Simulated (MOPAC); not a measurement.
# PM6 run of C9H16 (1-nonyne)

We compute a geometry optimisation of C9H16 (1-nonyne). 

Program for the calculation: MOPAC 23.2.5.

17 further runs of the same task are left out: 1 that didn't finish, 16 set aside as unsound or not needed.

**Experimental background.**

From CRC Handbook of Chemistry and Physics, for the gas at 298.15 K: heat of formation 14.9 kcal/mol.

How close the calculation comes is told below.

### Step 1. The system as given

C9H16: 25 atoms, total charge 0, spin state singlet. As SMILES, `C#CCCCCCCC`. All atoms were displaced at random from a relaxed shape. The run starts from this shape.

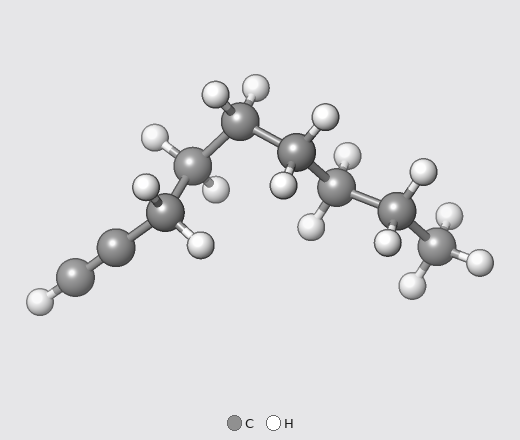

The structure, seen from a chosen angle (carbon grey, hydrogen white).

### Step 2. A structure relaxation at PM6

The input, run.mop:

```
PM6 GRADIENTS CYCLES=300 DISP GNORM=0.02 BONDS AUX(PRECISION=9) THREADS=1
optimise of C9H16
C#CCCCCCCC
C     -3.512546 1     2.525549 1    -1.805690 1
C     -2.516161 1     2.318445 1    -1.137681 1
C     -1.330092 1     2.033582 1    -0.375866 1
C     -0.238354 1     1.490660 1    -1.256323 1
C      1.110742 1     1.322388 1    -0.541294 1
C      1.106267 1     0.386908 1     0.644377 1
C      0.756493 1    -1.056744 1     0.264010 1
C      0.924648 1    -2.008310 1     1.438781 1
C      0.567834 1    -3.458701 1     1.049509 1
H     -4.354031 1     2.713173 1    -2.402401 1
H     -1.591585 1     1.330075 1     0.426904 1
H     -0.977872 1     2.973555 1     0.102043 1
H     -0.086014 1     2.170378 1    -2.123226 1
H     -0.516692 1     0.515959 1    -1.679187 1
H      1.860036 1     0.993648 1    -1.237056 1
H      1.439638 1     2.334598 1    -0.182404 1
H      2.088711 1     0.390697 1     1.114416 1
H      0.395140 1     0.704343 1     1.411059 1
H      1.413047 1    -1.381485 1    -0.570262 1
H     -0.271543 1    -1.127802 1    -0.096986 1
H      0.282399 1    -1.723126 1     2.270530 1
H      1.955187 1    -1.970571 1     1.793766 1
H      1.219927 1    -3.805946 1     0.252670 1
H      0.702017 1    -4.128160 1     1.891009 1
H     -0.443203 1    -3.532015 1     0.709731 1
```

Launch:

```
$ mopac run.mop
```

run.out:

```text
MOPAC v23.2.5
PM6 CALCULATION RESULTS

 *  PM6        - The PM6 Hamiltonian to be used
 *  THREADS=1  - MULTI-THREADING NOT USED
 *  CYCLES=    - DO A MAXIMUM OF 300 STEPS
 *  GNORM      - EXIT WHEN GRADIENT NORM DROPS BELOW 0.020
 *  AUX        - OUTPUT AUXILIARY INFORMATION
 *  GRADIENTS  - ALL GRADIENTS TO BE PRINTED
 *  DISP       - PRINT DISPERSION AND HYDROGEN BOND ENERGIES
 *  BONDS      - FINAL BOND-ORDER MATRIX TO BE PRINTED
PM6 GRADIENTS CYCLES=300 DISP GNORM=0.02 BONDS AUX(PRECISION=9) THREADS=1
 optimise of C9H16
 C#CCCCCCCC
   ATOM   CHEMICAL          X               Y               Z
  NUMBER   SYMBOL      (ANGSTROMS)     (ANGSTROMS)     (ANGSTROMS)

     1       C         -3.51254600  *   2.52554900  *  -1.80569000  *
     2       C         -2.51616100  *   2.31844500  *  -1.13768100  *
     3       C         -1.33009200  *   2.03358200  *  -0.37586600  *
[... 21 lines of this table left out ...]
    25       H         -0.44320300  *  -3.53201500  *   0.70973100  *

          CARTESIAN COORDINATES

    NO.       ATOM           X           Y           Z

     1         C         -3.5125      2.5255     -1.8057
     2         C         -2.5162      2.3184     -1.1377
     3         C         -1.3301      2.0336     -0.3759
[... 21 lines of this table left out ...]
    25         H         -0.4432     -3.5320      0.7097

           Empirical Formula: C9 H16  =    25 atoms

      MOLECULAR POINT GROUP   :   C1

      RHF CALCULATION, NO. OF DOUBLY OCCUPIED LEVELS = 26

          Geometry optimization using EF

          DIAGONAL MATRIX USED AS START HESSIAN

 CYCLE:     1 TIME:   0.008 TIME LEFT:  2.00D  GRAD.:    80.487 HEAT:  20.22751
 CYCLE:     2 TIME:   0.023 TIME LEFT:  2.00D  GRAD.:    70.496 HEAT:  18.28272
 CYCLE:     3 TIME:   0.016 TIME LEFT:  2.00D  GRAD.:    41.675 HEAT:  17.91893
 CYCLE:     4 TIME:   0.008 TIME LEFT:  2.00D  GRAD.:    32.955 HEAT:  17.39105
 CYCLE:     5 TIME:   0.008 TIME LEFT:  2.00D  GRAD.:    46.675 HEAT:  17.37343
 CYCLE:     6 TIME:   0.016 TIME LEFT:  2.00D  GRAD.:    14.739 HEAT:  17.20183
 CYCLE:     7 TIME:   0.008 TIME LEFT:  2.00D  GRAD.:    17.759 HEAT:  17.14829
 CYCLE:     8 TIME:   0.008 TIME LEFT:  2.00D  GRAD.:     8.846 HEAT:  17.11723
 CYCLE:     9 TIME:   0.016 TIME LEFT:  2.00D  GRAD.:     9.689 HEAT:  17.09019
 CYCLE:    10 TIME:   0.008 TIME LEFT:  2.00D  GRAD.:     6.716 HEAT:  17.07433
[... 189 lines of further cycles ...]
 CYCLE:   200 TIME:   0.008 TIME LEFT:  2.00D  GRAD.:     0.267 HEAT:  16.80948
 CYCLE:   201 TIME:   0.008 TIME LEFT:  2.00D  GRAD.:     0.100 HEAT:  16.80923
 CYCLE:   202 TIME:   0.016 TIME LEFT:  2.00D  GRAD.:     0.832 HEAT:  16.81190
 CYCLE:   203 TIME:   0.008 TIME LEFT:  2.00D  GRAD.:     0.106 HEAT:  16.80916
 CYCLE:   204 TIME:   0.008 TIME LEFT:  2.00D  GRAD.:     0.067 HEAT:  16.80917
 CYCLE:   205 TIME:   0.008 TIME LEFT:  2.00D  GRAD.:     0.063 HEAT:  16.80917
 CYCLE:   206 TIME:   0.008 TIME LEFT:  2.00D  GRAD.:     0.297 HEAT:  16.80919
 CYCLE:   207 TIME:   0.008 TIME LEFT:  2.00D  GRAD.:     0.254 HEAT:  16.80919
 CYCLE:   208 TIME:   0.008 TIME LEFT:  2.00D  GRAD.:     0.117 HEAT:  16.80918
 CYCLE:   209 TIME:   0.008 TIME LEFT:  2.00D  GRAD.:     0.081 HEAT:  16.80918

 HEAT OF FORMATION IS ESSENTIALLY STATIONARY

 -------------------------------------------------------------------------------
 PM6 GRADIENTS CYCLES=300 DISP GNORM=0.02 BONDS AUX(PRECISION=9) THREADS=1
 optimise of C9H16
 C#CCCCCCCC

     GEOMETRY OPTIMISED USING EIGENVECTOR FOLLOWING (EF).
     SCF FIELD WAS ACHIEVED

                              PM6 CALCULATION

          FINAL HEAT OF FORMATION =         16.80918 KCAL/MOL =      70.32960 KJ/MOL

          TOTAL ENERGY            =     -30426.11294 KCAL/MOL = ELECTRONIC ENERGY + CORE-CORE REPULSION
          ENERGY OF ATOMS         =      30430.92212 KCAL/MOL
                              SUM =          4.80918 KCAL/MOL
          DISPERSION ENERGY       =          0.00000 KCAL/MOL
                              SUM =          4.80918 KCAL/MOL = FINAL HEAT OF FORMATION

     *    WARNING - An energy term is incorrect or missing!

     *    FINAL HEAT OF FORMATION     =     16.80918 KCAL/MOL
     *    SUM OF CONTRIBUTIONS TO HoF =      4.80918 KCAL/MOL
     *                     DIFFERENCE =     12.00000 KCAL/MOL

          TOTAL ENERGY            =      -1319.40113 EV
          ELECTRONIC ENERGY       =      -7077.24393 EV
          CORE-CORE REPULSION     =       5757.84279 EV
          COSMO AREA              =        203.32 SQUARE ANGSTROMS
          COSMO VOLUME            =        199.82 CUBIC ANGSTROMS

          GRADIENT NORM           =          0.08146          =       0.01629 PER ATOM
          IONIZATION POTENTIAL    =         10.546726 EV
          HOMO LUMO ENERGIES (EV) =        -10.547  1.843
          NO. OF FILLED LEVELS    =         26
          MOLECULAR WEIGHT        =        124.2254         POINT GROUP:  C1

          MOLECULAR DIMENSIONS (Angstroms)

            Atom       Atom       Distance
            H    24    H    10     9.49698
            H    25    H    16     5.02533
            H    21    H    15     3.17232

          SCF CALCULATIONS        =        221

          WALL-CLOCK TIME         =      1.852 SECONDS
          COMPUTATION TIME        =      1.566 SECONDS

       FINAL  POINT  AND  DERIVATIVES

   PARAMETER     ATOM    TYPE            VALUE        GRADIENT
      1          1  C    CARTESIAN X    -3.583883     -0.015867  KCAL/ANGSTROM
      2          1  C    CARTESIAN Y     2.549315     -0.008309  KCAL/ANGSTROM
      3          1  C    CARTESIAN Z    -1.710988     -0.001387  KCAL/ANGSTROM
      4          2  C    CARTESIAN X    -2.532578      0.007655  KCAL/ANGSTROM
      5          2  C    CARTESIAN Y     2.422187     -0.002320  KCAL/ANGSTROM
      6          2  C    CARTESIAN Z    -1.136023      0.004720  KCAL/ANGSTROM
      7          3  C    CARTESIAN X    -1.276023     -0.002337  KCAL/ANGSTROM
      8          3  C    CARTESIAN Y     2.272101     -0.005679  KCAL/ANGSTROM
      9          3  C    CARTESIAN Z    -0.445549      0.000430  KCAL/ANGSTROM
     10          4  C    CARTESIAN X    -0.270200     -0.005199  KCAL/ANGSTROM
     11          4  C    CARTESIAN Y     1.446693     -0.003464  KCAL/ANGSTROM
     12          4  C    CARTESIAN Z    -1.268653     -0.001829  KCAL/ANGSTROM
     13          5  C    CARTESIAN X     1.075481      0.000257  KCAL/ANGSTROM
     14          5  C    CARTESIAN Y     1.289156      0.002161  KCAL/ANGSTROM
     15          5  C    CARTESIAN Z    -0.550543      0.002065  KCAL/ANGSTROM
     16          6  C    CARTESIAN X     1.022519      0.006759  KCAL/ANGSTROM
     17          6  C    CARTESIAN Y     0.339525      0.003424  KCAL/ANGSTROM
     18          6  C    CARTESIAN Z     0.654223     -0.007659  KCAL/ANGSTROM
     19          7  C    CARTESIAN X     0.886551      0.004053  KCAL/ANGSTROM
     20          7  C    CARTESIAN Y    -1.130547      0.028474  KCAL/ANGSTROM
     21          7  C    CARTESIAN Z     0.236847      0.043077  KCAL/ANGSTROM
     22          8  C    CARTESIAN X     0.827916     -0.004357  KCAL/ANGSTROM
     23          8  C    CARTESIAN Y    -2.059983     -0.021254  KCAL/ANGSTROM
     24          8  C    CARTESIAN Z     1.457157     -0.043398  KCAL/ANGSTROM
     25          9  C    CARTESIAN X     0.693571     -0.001148  KCAL/ANGSTROM
     26          9  C    CARTESIAN Y    -3.524239      0.003240  KCAL/ANGSTROM
     27          9  C    CARTESIAN Z     1.045452      0.003817  KCAL/ANGSTROM
     28         10  H    CARTESIAN X    -4.484399      0.001650  KCAL/ANGSTROM
     29         10  H    CARTESIAN Y     2.658912     -0.002522  KCAL/ANGSTROM
     30         10  H    CARTESIAN Z    -2.201339      0.000692  KCAL/ANGSTROM
     31         11  H    CARTESIAN X    -1.442564     -0.002578  KCAL/ANGSTROM
     32         11  H    CARTESIAN Y     1.783661     -0.000992  KCAL/ANGSTROM
     33         11  H    CARTESIAN Z     0.543631      0.003121  KCAL/ANGSTROM
     34         12  H    CARTESIAN X    -0.847970      0.000774  KCAL/ANGSTROM
     35         12  H    CARTESIAN Y     3.274821     -0.001062  KCAL/ANGSTROM
     36         12  H    CARTESIAN Z    -0.214771     -0.000227  KCAL/ANGSTROM
     37         13  H    CARTESIAN X    -0.111932      0.001387  KCAL/ANGSTROM
     38         13  H    CARTESIAN Y     1.931700     -0.001550  KCAL/ANGSTROM
     39         13  H    CARTESIAN Z    -2.252011      0.000522  KCAL/ANGSTROM
     40         14  H    CARTESIAN X    -0.701234      0.000292  KCAL/ANGSTROM
     41         14  H    CARTESIAN Y     0.449906     -0.002170  KCAL/ANGSTROM
     42         14  H    CARTESIAN Z    -1.490728      0.000716  KCAL/ANGSTROM
     43         15  H    CARTESIAN X     1.830836     -0.000083  KCAL/ANGSTROM
     44         15  H    CARTESIAN Y     0.925801      0.004667  KCAL/ANGSTROM
     45         15  H    CARTESIAN Z    -1.275915     -0.000941  KCAL/ANGSTROM
     46         16  H    CARTESIAN X     1.440835     -0.000444  KCAL/ANGSTROM
     47         16  H    CARTESIAN Y     2.280684      0.003228  KCAL/ANGSTROM
     48         16  H    CARTESIAN Z    -0.217898     -0.000775  KCAL/ANGSTROM
     49         17  H    CARTESIAN X     1.940225      0.011449  KCAL/ANGSTROM
     50         17  H    CARTESIAN Y     0.470473      0.003167  KCAL/ANGSTROM
     51         17  H    CARTESIAN Z     1.260621     -0.001117  KCAL/ANGSTROM
     52         18  H    CARTESIAN X     0.181913      0.009373  KCAL/ANGSTROM
     53         18  H    CARTESIAN Y     0.620883      0.001526  KCAL/ANGSTROM
     54         18  H    CARTESIAN Z     1.318215      0.000049  KCAL/ANGSTROM
     55         19  H    CARTESIAN X     1.733549      0.011007  KCAL/ANGSTROM
     56         19  H    CARTESIAN Y    -1.418442     -0.002168  KCAL/ANGSTROM
     57         19  H    CARTESIAN Z    -0.414706     -0.001423  KCAL/ANGSTROM
     58         20  H    CARTESIAN X    -0.023740      0.005518  KCAL/ANGSTROM
     59         20  H    CARTESIAN Y    -1.263394     -0.000097  KCAL/ANGSTROM
     60         20  H    CARTESIAN Z    -0.380097     -0.003840  KCAL/ANGSTROM
     61         21  H    CARTESIAN X    -0.023443     -0.014207  KCAL/ANGSTROM
     62         21  H    CARTESIAN Y    -1.775588      0.002847  KCAL/ANGSTROM
     63         21  H    CARTESIAN Z     2.106239     -0.000136  KCAL/ANGSTROM
     64         22  H    CARTESIAN X     1.737094     -0.004992  KCAL/ANGSTROM
     65         22  H    CARTESIAN Y    -1.927861      0.003066  KCAL/ANGSTROM
     66         22  H    CARTESIAN Z     2.075765      0.005380  KCAL/ANGSTROM
     67         23  H    CARTESIAN X     1.539044      0.002792  KCAL/ANGSTROM
     68         23  H    CARTESIAN Y    -3.849812      0.000533  KCAL/ANGSTROM
     69         23  H    CARTESIAN Z     0.428863     -0.002132  KCAL/ANGSTROM
     70         24  H    CARTESIAN X     0.654936     -0.000391  KCAL/ANGSTROM
     71         24  H    CARTESIAN Y    -4.180501     -0.002154  KCAL/ANGSTROM
     72         24  H    CARTESIAN Z     1.922038      0.005326  KCAL/ANGSTROM
     73         25  H    CARTESIAN X    -0.220043     -0.011362  KCAL/ANGSTROM
     74         25  H    CARTESIAN Y    -3.698016     -0.002592  KCAL/ANGSTROM
     75         25  H    CARTESIAN Z     0.465441     -0.005051  KCAL/ANGSTROM

   ATOM   CHEMICAL          X               Y               Z
  NUMBER   SYMBOL      (ANGSTROMS)     (ANGSTROMS)     (ANGSTROMS)

     1       C         -3.58388305  *   2.54931527  *  -1.71098750  *
     2       C         -2.53257777  *   2.42218684  *  -1.13602254  *
     3       C         -1.27602294  *   2.27210114  *  -0.44554874  *
[... 21 lines of this table left out ...]
    25       H         -0.22004328  *  -3.69801551  *   0.46544093  *

                             CARTESIAN COORDINATES

   1    C       -3.583883048     2.549315266    -1.710987503
   2    C       -2.532577768     2.422186841    -1.136022542
   3    C       -1.276022939     2.272101145    -0.445548743
[... 21 lines of this table left out ...]
  25    H       -0.220043276    -3.698015512     0.465440926

           Empirical Formula: C9 H16  =    25 atoms

      MOLECULAR POINT GROUP   :   C1

                  EIGENVALUES
 -29.19821 -27.95711 -26.66408 -25.41608 -23.77657 -22.00185 -20.43096 -19.52469
 -18.28342 -16.44909 -15.78967 -15.39652 -14.87523 -14.24777 -14.02927 -13.78052
 -13.30187 -12.74433 -12.42886 -12.02957 -11.76183 -11.54240 -11.28190 -11.09635
 -10.64851 -10.54673   1.84292   1.93222   3.88152   4.01752   4.16686   4.32746
   4.59213   4.63812   4.90266   5.32345   5.49338   5.71140   5.79871   5.89306
   5.94032   5.95721   6.08841   6.27625   6.38754   6.42350   6.47292   6.56954
   6.62603   6.76064   6.91679   7.24607

              NET ATOMIC CHARGES AND DIPOLE CONTRIBUTIONS

  ATOM NO.   TYPE          CHARGE      No. of ELECS.   s-Pop       p-Pop
    1          C          -0.283434        4.2834     1.14851     3.13492
    2          C          -0.030723        4.0307     1.12120     2.90952
    3          C          -0.237429        4.2374     1.06997     3.16746
[... 21 lines of this table left out ...]
   25          H           0.147199        0.8528     0.85280
 DIPOLE           X         Y         Z       TOTAL
 POINT-CHG.     1.200    -0.279     0.518     1.336
 HYBRID        -0.141    -0.008    -0.048     0.149
 SUM            1.059    -0.287     0.470     1.193

          ATOMIC ORBITAL ELECTRON POPULATIONS

     Atom    s        px        py        pz
    1  C   1.14851   1.04178   1.05061   1.04253
    2  C   1.12120   0.96596   0.96972   0.97384
    3  C   1.06997   0.97295   1.12054   1.07397
[... 5 lines of this table left out ...]
    9  C   1.08223   1.17066   1.05054   1.16045
   10  H   0.80355
   11  H   0.84090
   12  H   0.84457
   13  H   0.86513
   14  H   0.85782
   15  H   0.86576
   16  H   0.86955
   17  H   0.87155
   18  H   0.86850
   19  H   0.86843
   20  H   0.86536
   21  H   0.87389
   22  H   0.87445
   23  H   0.85337
   24  H   0.85559
   25  H   0.85280

          BONDING CONTRIBUTION OF EACH M.O.

  1.9603  1.9611  1.9366  1.9604  1.9833  1.9774  1.9768  1.9708  1.9403  1.9330
  1.9404  1.9783  1.9834  1.9889  1.9547  1.9860  1.9813  1.9761  1.9925  1.9828
  1.9696  2.0022  2.0199  1.9809  1.9908  1.9723 -2.0083 -2.0094 -1.9611 -1.9603
 -1.9956 -2.0151 -1.9889 -1.9778 -1.9930 -1.9529 -1.9465 -1.9678 -1.9669 -1.9654
 -1.9758 -1.9760 -1.9801 -2.0023 -1.9616 -1.9721 -1.9651 -1.9607 -1.9591 -1.9646
 -1.9301 -1.9438

            (VALENCIES)   BOND ORDERS

     1  C     (3.951)     2  C 2.937    10  H 0.951     4  C 0.018     3  C 0.016    11  H 0.014    12  H 0.014

     2  C     (3.979)     1  C 2.937     3  C 1.026
[... 45 lines of this table left out ...]
    25  H     (0.978)     9  C 0.972

 *                    *
 * JOB ENDED NORMALLY *
 *                    *

 TOTAL JOB TIME:             1.86 SECONDS

 == MOPAC DONE ==
```

It took 2.2 s on 1 thread of Arm Neoverse N1, shared host.

Steps, from the record of the run:

| step | energy from the first frame kept (eV) | largest force (eV/Å) |
| --- | --- | --- |
| 0 | 0.0000 | 1.4158 |
| 9 | -0.1367 | 0.1262 |
| 18 | -0.1391 | 0.0557 |
| 27 | -0.1404 | 0.0228 |
| 36 | -0.1411 | 0.0163 |
| 45 | -0.1439 | 0.0239 |
| 54 | -0.1450 | 0.0097 |
| 63 | -0.1455 | 0.0100 |
| 72 | -0.1464 | 0.0263 |
| 81 | -0.1469 | 0.0074 |
| 90 | -0.1471 | 0.0082 |
| 99 | -0.1475 | 0.0111 |
| 108 | -0.1478 | 0.0333 |
| 117 | -0.1481 | 0.0026 |
| 126 | -0.1481 | 0.0084 |
| 135 | -0.1481 | 0.0072 |
| 144 | -0.1482 | 0.0078 |
| 153 | -0.1482 | 0.0056 |
| 162 | -0.1481 | 0.0651 |
| 171 | -0.1482 | 0.0011 |
| 180 | -0.1482 | 0.0031 |
| 189 | -0.1482 | 0.0021 |
| 198 | -0.1482 | 0.0033 |
| 207 | -0.1482 | 0.0032 |
| 208 | -0.1482 | 0.0022 |

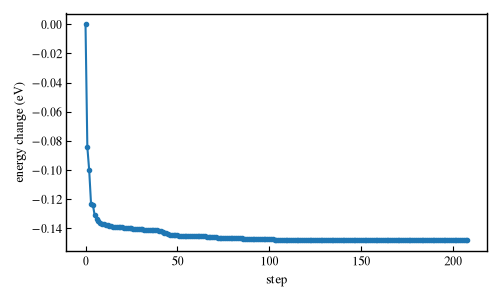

Energy along the run.

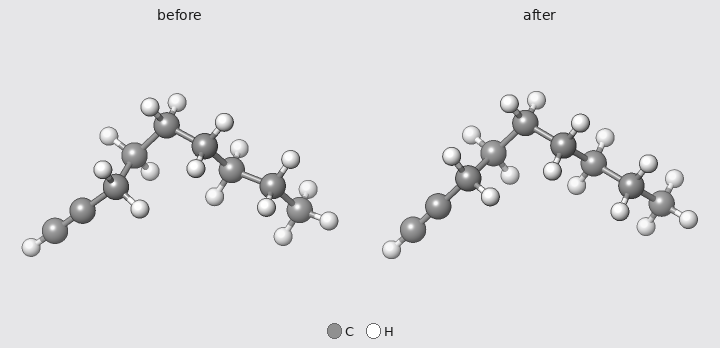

Before and after, at one scale.

After the run. Some bond lengths: C1–C2 1.205 Å, C2–C3 1.442 Å, C3–C4 1.540 Å, C4–C5 1.533 Å, C5–C6 1.535 Å, C6–C7 1.534 Å, C7–C8 1.535 Å, C8–C9 1.527 Å, C1–H10 1.031 Å, C3–H11 1.116 Å, C3–H12 1.114 Å, C4–H13 1.108 Å, C4–H14 1.108 Å, C5–H15 1.108 Å, C5–H16 1.108 Å, C6–H17 1.108 Å. Some angles: C1–C2–C3 179.9°, C2–C3–C4 111.7°, C3–C4–C5 112.2°, C4–C5–C6 113.6°, C5–C6–C7 112.5°, C6–C7–C8 111.5°, C7–C8–C9 111.7°, C2–C1–H10 179.9°, C2–C3–H11 109.9°, C2–C3–H12 109.9°.

### Step 3. Results

At PM6:

| quantity | value |
| --- | --- |
| total energy at the end | -48.48710 Eh |
| dipole moment | 1.19 D |
| HOMO energy | -10.55 eV |
| LUMO energy | 1.84 eV |
| HOMO–LUMO gap | 12.39 eV |
| heat of formation | 16.8 kcal/mol |

What this shows: At the final geometry: Some bond lengths: C1–C2 1.205 Å, C2–C3 1.442 Å, C3–C4 1.540 Å, C4–C5 1.533 Å, C5–C6 1.535 Å, C6–C7 1.534 Å, C7–C8 1.535 Å, C8–C9 1.527 Å, C1–H10 1.031 Å, C3–H11 1.116 Å, C3–H12 1.114 Å, C4–H13 1.108 Å, C4–H14 1.108 Å, C5–H15 1.108 Å, C5–H16 1.108 Å, C6–H17 1.108 Å. Some angles: C1–C2–C3 179.9°, C2–C3–C4 111.7°, C3–C4–C5 112.2°, C4–C5–C6 113.6°, C5–C6–C7 112.5°, C6–C7–C8 111.5°, C7–C8–C9 111.7°, C2–C1–H10 179.9°, C2–C3–H11 109.9°, C2–C3–H12 109.9°. The optimisation took 208 steps and changed the energy by -0.148 eV. The measured heat of formation at 298 K is 14.9 kcal/mol (CRC Handbook of Chemistry and Physics); the method is off by +1.9 kcal/mol.
